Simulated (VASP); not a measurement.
# Structure of YNiC₂

YNiC₂, orthorhombic, space group Amm2 (No. 38), a = 3.551 Å, b = 4.466 Å and c = 5.954 Å. This is the relaxed structure, by rev-vdW-DF2+U in VASP.

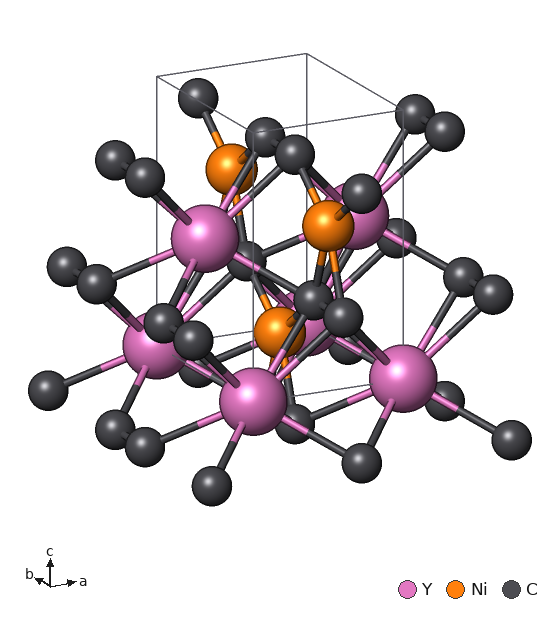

The frame is the conventional cell. Atoms beyond the cell are drawn where they complete the neighbours of those inside.

## Read from the plot

1. How many C atoms surround each Y, and how far away?
2. How many C atoms surround each Ni, and how far away?
3. And seen from C: to which atoms is it bound?

## Answers

1. Eight C, 2.61–2.64 Å away.
2. Four C, 1.93–1.96 Å away.
3. To one C, two Ni and four Y.

The run (VASP, cell relaxation, rev-vdW-DF2+U, spin-polarised, YNiC2, 4 atoms, k-mesh 8×8×8, cutoff 520 eV) took 3.8 min on 8 MPI ranks of AMD EPYC 7R43 (Zen 3), shared host.
